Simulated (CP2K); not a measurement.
# NEXAFS of carbon dioxide from linear-response TDDFT

Wanted: line positions and strengths at the C K edge of carbon dioxide. Measured (gas-phase XAS, quoted in The effect of relative humidity on CaCl2 nanoparticles studied by soft X-ray absorption spectroscopy, pmc:8693708, 2021): C 1s → π* at 290.77 eV.

Calculated with CP2K 2026.2; linear-response TDDFT with core-valence separation, all-electron GAPW.

## (1) Starting point

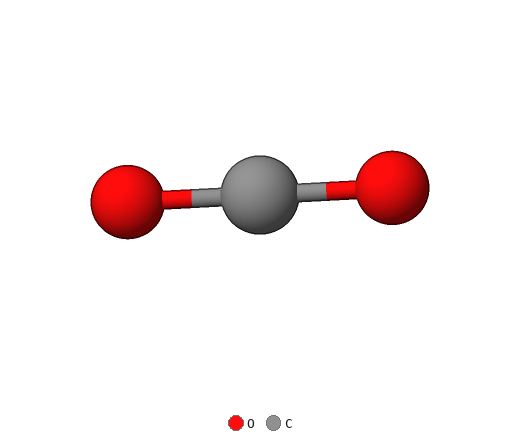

The starting structure, seen tilted (oxygen red, carbon grey).

Bond lengths: O1–C2 1.405 Å, C2–O3 1.405 Å. Angles: O1–C2–O3 180.0°.

## (2) Geometry

The start structure is a rough guess, built from the bonding pattern.

Contents of run.inp:

```
&GLOBAL
  PROJECT mol
  RUN_TYPE GEO_OPT
  PRINT_LEVEL LOW
  PREFERRED_DIAG_LIBRARY SCALAPACK
&END GLOBAL
&MOTION
  &GEO_OPT
    OPTIMIZER BFGS
    MAX_ITER 60
    MAX_FORCE 6.0E-4
    MAX_DR 6.0E-3
    RMS_DR 3.0E-3
  &END GEO_OPT
&END MOTION
&FORCE_EVAL
  &DFT
    BASIS_SET_FILE_NAME BASIS_MOLOPT_UZH
    POTENTIAL_FILE_NAME POTENTIAL_UZH
    CHARGE 0
    &MGRID
      CUTOFF 320
      REL_CUTOFF 40
    &END MGRID
    &SCF
      EPS_SCF 1.0E-6
      MAX_SCF 60
    &END SCF
    &XC
      &XC_FUNCTIONAL PBE
      &END XC_FUNCTIONAL
    &END XC
  &END DFT
  &SUBSYS
    &CELL
      ABC 10 10 10
      PERIODIC XYZ
    &END CELL
    &TOPOLOGY
      &CENTER_COORDINATES
      &END CENTER_COORDINATES
    &END TOPOLOGY
    &COORD
      O    -1.403000    0.075500    0.000000
      C    -0.000000    0.000000    0.000000
      O     1.403000   -0.075500    0.000000
    &END COORD
    &KIND O
      BASIS_SET TZV2P-MOLOPT-PBE-GTH-q6
      POTENTIAL GTH-PBE-q6
    &END KIND
    &KIND C
      BASIS_SET TZV2P-MOLOPT-PBE-GTH-q4
      POTENTIAL GTH-PBE-q4
    &END KIND
  &END SUBSYS
&END FORCE_EVAL
```

Run with:

```bash
$ OMP_NUM_THREADS=2 cp2k.psmp -i run.inp -o run.out
```

Numbers of over 12 decimals in the logs are rounded to 6 here.

The log of the run:

```text
 [... set-up and first SCF ...]
    45 DIIS/Diag.  0.95E-05    0.3     0.00000034       -37.6446920401 -6.73E-12
  *** SCF run converged in    45 steps ***
  Electronic density on regular grids:        -15.9999998716        0.0000001284
  Core density on regular grids:               15.9999999995       -0.0000000005
  Total charge density on r-space grids:        0.0000001279
  Total charge density g-space grids:           0.0000001279
  Overlap energy of the core charge distribution:               3.69038e-09
[...]
Total charge density on r-space grids:        0.0000001669
  Total charge density g-space grids:           0.0000001669
  Overlap energy of the core charge distribution:               2.05628e-06
  Self energy of the core charge distribution:                -96.415052
  Core Hamiltonian energy:                                     27.670486
  Hartree energy:                                              39.632289
  Exchange-correlation energy:                                 -8.647766
  Total energy:                                               -37.760041
 ENERGY| Total FORCE_EVAL ( QS ) energy [hartree]            -37.760041
```

The job ended after 41 s (2 threads of Arm Neoverse V2, shared host; peak memory 0.59 GiB).

The optimisation converged. Bond lengths (Å): O1–C2 1.179, C2–O3 1.179.

## (3) C K edge, PBEh(45%), aug-cc-pVTZ

One atom of each bonding pattern is excited: C2 (bonded to 2 O).

Contents of run.inp:

```
&GLOBAL
  PROJECT mol
  RUN_TYPE ENERGY
  PRINT_LEVEL LOW
  PREFERRED_DIAG_LIBRARY SCALAPACK
&END GLOBAL
&FORCE_EVAL
  &DFT
    BASIS_SET_FILE_NAME EMSL_BASIS_SETS
    POTENTIAL_FILE_NAME POTENTIAL
    AUTO_BASIS RI_XAS MEDIUM
    CHARGE 0
    &MGRID
      CUTOFF 300
      REL_CUTOFF 50
      NGRIDS 5
    &END MGRID
    &QS
      METHOD GAPW
    &END QS
    &POISSON
      PERIODIC NONE
      PSOLVER WAVELET
    &END POISSON
    &SCF
      SCF_GUESS ATOMIC
      EPS_SCF 1.0E-07
      MAX_SCF 60
    &END SCF
    &XC
      &XC_FUNCTIONAL
        &HYB_GGA_XC_PBEH
          _BETA 0.45
        &END HYB_GGA_XC_PBEH
      &END XC_FUNCTIONAL
      &HF
        FRACTION 0.45
        &MEMORY
          MAX_MEMORY 3600
        &END MEMORY
      &END HF
    &END XC
    &XAS_TDP
      &DONOR_STATES
        DEFINE_EXCITED BY_INDEX
        ATOM_LIST 2
        STATE_TYPES 1s
        N_SEARCH 3
        LOCALIZE
      &END DONOR_STATES
      TAMM_DANCOFF T
      N_EXCITED 30
      GRID C 150 200
      &KERNEL
        RI_REGION 3
        &XC_FUNCTIONAL
          &HYB_GGA_XC_PBEH
            _BETA 0.45
          &END HYB_GGA_XC_PBEH
        &END XC_FUNCTIONAL
        &EXACT_EXCHANGE
          FRACTION 0.45
        &END EXACT_EXCHANGE
      &END KERNEL
    &END XAS_TDP
    &LOCALIZE
    &END LOCALIZE
  &END DFT
  &SUBSYS
    &CELL
      ABC 11 11 11
      PERIODIC NONE
    &END CELL
    &TOPOLOGY
      &CENTER_COORDINATES
      &END CENTER_COORDINATES
    &END TOPOLOGY
    &COORD
      O    -1.175469    0.090749    0.000000
      C    -0.000000    0.000018   -0.000000
      O     1.175469   -0.090767    0.000000
    &END COORD
    &KIND O
      BASIS_SET aug-cc-pVTZ
      POTENTIAL ALL
    &END KIND
    &KIND C
      BASIS_SET aug-cc-pVTZ
      POTENTIAL ALL
    &END KIND
  &END SUBSYS
&END FORCE_EVAL
```

The log of the run:

```text
[banner, memory and clock lines left out]
 [... set-up lines ...]
 [... banner ...]
 TOTAL NUMBERS AND MAXIMUM NUMBERS
  Total number of            - Atomic kinds:                                   2
                             - Atoms:                                          3
                             - Shell sets:                                    39
                             - Shells:                                        42
                             - Primitive Cartesian functions:                 66
                             - Cartesian basis functions:                    165
                             - Spherical basis functions:                    138
  Maximum angular momentum of the orbital basis functions:                     3
 SCF PARAMETERS         Density guess:                                    ATOMIC
                        max_scf:                                              60
                        max_scf_history:                                       0
                        max_diis:                                              4
                        eps_scf:                                        1.00E-07
                        eps_scf_history:                                0.00E+00
                        eps_diis:                                       1.00E-01
                        eps_eigval:                                     1.00E-05
                        level_shift [a.u.]:                             0.000000
                        Mixing method:                           DIRECT_P_MIXING
                        No outer SCF
 Extrapolation method: initial_guess
 Number of electrons:                                                         22
 Number of occupied orbitals:                                                 11
 Number of molecular orbitals:                                                11
 Number of orbital functions:                                                138
 Number of independent orbital functions:                                    138
 SCF WAVEFUNCTION OPTIMIZATION
  Step     Update method      Time    Convergence         Total energy    Change
     1 P_Mix/Diag. 0.40E+00    5.9     0.28736537      -188.9096731702 -1.89E+02
     2 P_Mix/Diag. 0.40E+00    1.2     0.15924189      -188.6559911492  2.54E-01
     3 P_Mix/Diag. 0.40E+00    1.2     0.10037333      -188.5479912178  1.08E-01
     4 P_Mix/Diag. 0.40E+00    1.2     0.06324166      -188.4994507701  4.85E-02
     5 DIIS/Diag.  0.72E-02    1.2     0.04345023      -188.4762986261  2.32E-02
     6 DIIS/Diag.  0.12E-02    1.2     0.00029893      -188.4503222464  2.60E-02
     7 DIIS/Diag.  0.16E-02    1.2     0.00084349      -188.4503201575  2.09E-06
     8 DIIS/Diag.  0.45E-03    1.2     0.00018658      -188.4503243633 -4.21E-06
     9 DIIS/Diag.  0.22E-03    1.2     0.00009439      -188.4503245155 -1.52E-07
    10 DIIS/Diag.  0.24E-04    1.2     0.00000374      -188.4503245451 -2.96E-08
    11 DIIS/Diag.  0.39E-05    1.2     0.00000129      -188.4503245453 -2.16E-10
    12 DIIS/Diag.  0.13E-05    1.2     0.00000031      -188.4503245453 -9.58E-12
    13 DIIS/Diag.  0.33E-06    1.2     0.00000006      -188.4503245453 -9.66E-13
  *** SCF run converged in    13 steps ***
  Electronic density on regular grids:        -16.0941094944        5.9058905056
  Core density on regular grids:               22.0000000000        0.0000000000
  Hard and soft densities (Lebedev):         -113.4855483808     -107.5796588092
  Total Rho_soft + Rho1_hard - Rho1_soft      -21.9999990660
  Total charge density (r-space):               0.0000009340
  Total Rho_soft + Rho0_soft (g-space):         0.0000006775
  Overlap energy of the core charge distribution:               8.22221e-06
  Self energy of the core charge distribution:               -174.932987
  Core Hamiltonian energy:                                    -20.507261
  Hartree energy:                                              33.583227
  Exchange-correlation energy:                                 -5.045281
  Hartree-Fock Exchange energy:                                -9.701527
  GAPW| Exc from hard and soft atomic rho1:                    -7.568890
  GAPW| local Eh = 1 center integrals:                         -4.277614
  Total energy:                                              -188.450325
  !===========================================================================!
  !                              XAS TDP                                      !
  !    Starting TDDFPT driven X-rays absorption spectroscopy calculations     !
  !===========================================================================!
  # Create and initialize the XAS_TDP environment
 LOCALIZE| The spread relative to a set of orbitals is computed
 LOCALIZE| Orbitals to be localized: Those with index between          1 and        3
 LOCALIZE| Spread defined by the Berry phase operator
 LOCALIZE| Optimal unitary transformation generated by Jacobi algorithm
  XAS_TDP| Reference calculation: Restricted Closed-Shell Kohn-Sham
  XAS_TDP| Tamm-Dancoff Approximation (TDA): On
  XAS_TDP| Transition Dipole Representation: VELOCITY
  XAS_TDP| EPS_PGF_XAS: 1.0E-05 (= EPS_PGF_ORB)
  XAS_TDP| EPS_FILTER: 1.0E-10
  XAS_TDP| Radial Grid(s) Info: Kind,  na,  nr
                                   C, 150, 200
  XAS_TDP| RI Region's Radius:  3.00 Ang
  XAS_TDP| XC Kernel Functional(s) used for the kernel:
 [... set-up lines ...]
  XAS_TDP| Exact Exchange Kernel: Yes
  EXACT_EXCHANGE| Scale: 0.450
  EXACT_EXCHANGE| Potential : Coulomb
  EXACT_EXCHANGE| EPS_SCREENING: 1.0E-08
  XAS_TDP| Overlap matrix occupation:  1.00
  # Localizing core orbitals for better identification
    Spread Functional     sum_in -w_i ln(|z_in|^2)    sum_in w_i(1-|z_in|^2)
                          sum_in w_i(1-|z_in|^2)/n
    Initial Spread (Berry) :                10.9677107124        8.7159101396
                                             2.9053033799
    Localization by iterative Jacobi rotation
    Localization  for spin   1 converged in      1 iterations
    Spread Functional     sum_in -w_i ln(|z_in|^2)    sum_in w_i(1-|z_in|^2)
                          sum_in w_i(1-|z_in|^2)/n
    Total Spread (Berry) :                   0.2057058164        0.2054705793
                                             0.0684901931
  # Diagonalize localized MOs wrt the KS matrix in the subspace of each excited
    atom for better donor state identification.
  # Assign the relevant subset of the    3  lowest energy MOs to excited atoms
                    Associated    Associated        Distance to   MO spread (Ang^2)
  Spin  MO index    atom index     atom kind    MO center (Ang)   -w_i ln(|z_ij|^2)
     1         3             2             C          4.028E-09           2.762E-02
  # Integrating the xc kernel on the atomic grids ...
      Excited atom, natoms in RI_REGION:
                 2                    3
  # Computing the RI 3-center Coulomb integrals ...
  # Computing the RI 3-center Exchange integrals for batch    1(/   1) of 1 atoms of kind: C
  # Start of calculations for donor state of type 1s for atom   2 of kind C
    The following localized MO(s) have been associated with the donor state(s)
    based on the overlap with the components of a minimal STO basis:
                                             Spin   MO index     overlap(sum)
                                                1          3          1.00771
    The next best overlap for spin 1 is 0.00000 for MO with index    1
    Mulliken population analysis retricted to the associated MO(s) yields:
                                                  Spin  MO index     charge
                                                     1         3      1.009
    Calculations done:
    First singlet XAS excitation energy (eV):                285.269249
  !===========================================================================!
  !     End of TDDFPT driven X-rays absorption spectroscopy calculations      !
  !===========================================================================!
 ENERGY| Total FORCE_EVAL ( QS ) energy [hartree]           -188.450325
```

The job ended after 26 s (2 threads; peak memory 1.4 GiB; 45 s of CPU time).

138 basis functions. The leading line of an atom is its first one with 35 % of the strongest within 2.5 eV of its lowest line over the strength cut. The first lines with a strength over 0.0015, states within 0.01 eV together:

| atom | energy (eV) | states | strength, one atom |
| --- | --- | --- | --- |
| C2 (bonded to 2 O) | 285.27 | 2 | 0.1723 |
|  | 290.70 | 2 | 0.0040 |
|  | 294.69 | 1 | 0.0018 |
|  | 294.71 | 2 | 0.0037 |
|  | 298.12 | 2 | 0.0413 |
|  | 301.92 | 1 | 0.0298 |

On this uncorrected scale the thresholds (GW2X ionisation energy less its shift, from the run below) lie at C2 291.4 eV; lines above them are discretised continuum.

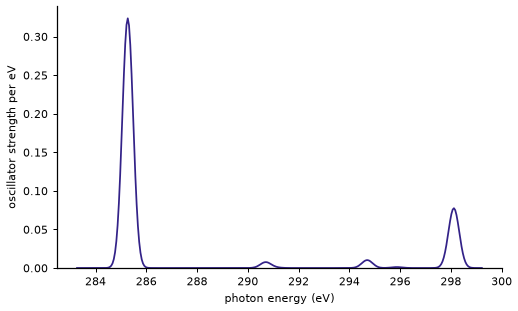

The C K spectrum of all atoms, Gaussian full width 0.5 eV.

## (4) GW2X correction, C K edge

Changed: GW2X switched on. The orbitals of the earlier run with this functional and basis are copied in, so most of the SCF is skipped.

run.inp: that of step 3 with these lines changed.

```diff
@@ -25,3 +25,3 @@
     &SCF
-      SCF_GUESS ATOMIC
+      SCF_GUESS RESTART
       EPS_SCF 1.0E-07
@@ -64,2 +64,4 @@
       &END KERNEL
+      &GW2X
+      &END GW2X
     &END XAS_TDP
```

The log of the run:

```text
 [... SCF ...]
 Total energy:                                              -188.450325
 [...]
  # Start of calculations for donor state of type 1s for atom   2 of kind C
    The following localized MO(s) have been associated with the donor state(s)
    based on the overlap with the components of a minimal STO basis:
                                             Spin   MO index     overlap(sum)
                                                1          3          1.00771
    The next best overlap for spin 1 is 0.00000 for MO with index    1
    Mulliken population analysis retricted to the associated MO(s) yields:
                                                  Spin  MO index     charge
                                                     1         3      1.009
    - GW2X correction for donor MO with spin  1 and MO index    3:
                             iteration                convergence (eV)
                                     1                       11.500000
                                     2                        0.866552
                                     3                        0.137532
                                     4                        0.000235
      Final GW2X shift for this donor MO (eV):   6.593537
    Calculations done:
    First singlet XAS excitation energy (eV):                291.862786
    Ionization potentials for XPS (GW2X):                    298.005081
  !===========================================================================!
  !     End of TDDFPT driven X-rays absorption spectroscopy calculations      !
  !===========================================================================!
 ENERGY| Total FORCE_EVAL ( QS ) energy [hartree]           -187.693575
```

It took 13 s on 2 threads; peak memory 1.4 GiB; 21 s of CPU time.

The closing ENERGY line (-187.694 Ha) differs from the SCF total energy (-188.450 Ha); it is printed after the GW2X step and isn't used here.

Against PBEh(45%) in aug-cc-pVTZ, the leading line moves by +6.59 eV, to 291.86 eV.

| atom | GW2X shift (eV) | core ionisation energy (eV) | leading line (eV) | term value (eV) |
| --- | --- | --- | --- | --- |
| C2 | 6.59 | 298.01 | 291.86 | 6.15 |

## (5) Another functional, C K edge

Changed: functional from PBEh(45%) to BHandHLYP.

run.inp: that of step 3 with these lines changed.

```diff
@@ -31,8 +31,7 @@
       &XC_FUNCTIONAL
-        &HYB_GGA_XC_PBEH
-          _BETA 0.45
-        &END HYB_GGA_XC_PBEH
+        &HYB_GGA_XC_BHANDHLYP
+        &END HYB_GGA_XC_BHANDHLYP
       &END XC_FUNCTIONAL
       &HF
-        FRACTION 0.45
+        FRACTION 0.5
         &MEMORY
@@ -56,8 +55,7 @@
         &XC_FUNCTIONAL
-          &HYB_GGA_XC_PBEH
-            _BETA 0.45
-          &END HYB_GGA_XC_PBEH
+          &HYB_GGA_XC_BHANDHLYP
+          &END HYB_GGA_XC_BHANDHLYP
         &END XC_FUNCTIONAL
         &EXACT_EXCHANGE
-          FRACTION 0.45
+          FRACTION 0.5
         &END EXACT_EXCHANGE
```

The log of the run:

```text
 [... SCF ...]
 Total energy:                                              -188.559883
 [...]
  # Start of calculations for donor state of type 1s for atom   2 of kind C
    The following localized MO(s) have been associated with the donor state(s)
    based on the overlap with the components of a minimal STO basis:
                                             Spin   MO index     overlap(sum)
                                                1          3          1.00782
    The next best overlap for spin 1 is 0.00000 for MO with index    1
    Mulliken population analysis retricted to the associated MO(s) yields:
                                                  Spin  MO index     charge
                                                     1         3      1.009
    Calculations done:
    First singlet XAS excitation energy (eV):                287.202920
  !===========================================================================!
  !     End of TDDFPT driven X-rays absorption spectroscopy calculations      !
  !===========================================================================!
 ENERGY| Total FORCE_EVAL ( QS ) energy [hartree]           -188.559883
```

Wall time 26 s (2 threads); peak memory 1.4 GiB.

Against PBEh(45%) in aug-cc-pVTZ, the leading line moves by +1.93 eV, to 287.20 eV; the strength of C2's goes from 0.1723 to 0.1812. The next line of C2 over the strength cut lies 5.73 eV higher, against 5.43.

## (6) GW2X on another functional, C K edge

Changed: functional from PBEh(45%) to BHandHLYP and GW2X switched on. The orbitals of the earlier run with this functional and basis are copied in, so most of the SCF is skipped.

run.inp: that of step 3 with these lines changed.

```diff
@@ -25,3 +25,3 @@
     &SCF
-      SCF_GUESS ATOMIC
+      SCF_GUESS RESTART
       EPS_SCF 1.0E-07
@@ -31,8 +31,7 @@
       &XC_FUNCTIONAL
-        &HYB_GGA_XC_PBEH
-          _BETA 0.45
-        &END HYB_GGA_XC_PBEH
+        &HYB_GGA_XC_BHANDHLYP
+        &END HYB_GGA_XC_BHANDHLYP
       &END XC_FUNCTIONAL
       &HF
-        FRACTION 0.45
+        FRACTION 0.5
         &MEMORY
@@ -56,10 +55,11 @@
         &XC_FUNCTIONAL
-          &HYB_GGA_XC_PBEH
-            _BETA 0.45
-          &END HYB_GGA_XC_PBEH
+          &HYB_GGA_XC_BHANDHLYP
+          &END HYB_GGA_XC_BHANDHLYP
         &END XC_FUNCTIONAL
         &EXACT_EXCHANGE
-          FRACTION 0.45
+          FRACTION 0.5
         &END EXACT_EXCHANGE
       &END KERNEL
+      &GW2X
+      &END GW2X
     &END XAS_TDP
```

The log of the run:

```text
 [... SCF ...]
 Total energy:                                              -188.559883
 [...]
  # Start of calculations for donor state of type 1s for atom   2 of kind C
    The following localized MO(s) have been associated with the donor state(s)
    based on the overlap with the components of a minimal STO basis:
                                             Spin   MO index     overlap(sum)
                                                1          3          1.00782
[...]
4                        0.000088
      Final GW2X shift for this donor MO (eV):   4.161260
    Calculations done:
    First singlet XAS excitation energy (eV):                291.364179
    Ionization potentials for XPS (GW2X):                    298.193902
  !===========================================================================!
  !     End of TDDFPT driven X-rays absorption spectroscopy calculations      !
  !===========================================================================!
 ENERGY| Total FORCE_EVAL ( QS ) energy [hartree]           -187.692771
```

Elapsed: 13 s, on 2 threads; peak memory 1.4 GiB.

The closing ENERGY line (-187.693 Ha) differs from the SCF total energy (-188.560 Ha); it is printed after the GW2X step and isn't used here.

Against PBEh(45%) in aug-cc-pVTZ, the leading line moves by +6.09 eV, to 291.36 eV. The next line of C2 over the strength cut lies 5.73 eV higher, against 5.43.

| atom | GW2X shift (eV) | core ionisation energy (eV) | leading line (eV) | term value (eV) |
| --- | --- | --- | --- | --- |
| C2 | 4.16 | 298.19 | 291.36 | 6.83 |

[end of part 1 of 2]

[Banner, clock and machine lines of the logs are left out without a mark of their own.]

[Logs are printed without paths, hosts, clocks, repeated set-up lines and the standing remarks that a program may print on its own settings, such as how far it seeks lower states.]

[Hosts, paths, dates, database ids (printed as entryN), source tags and the programs' standing remarks are cut or masked in the printed files.]
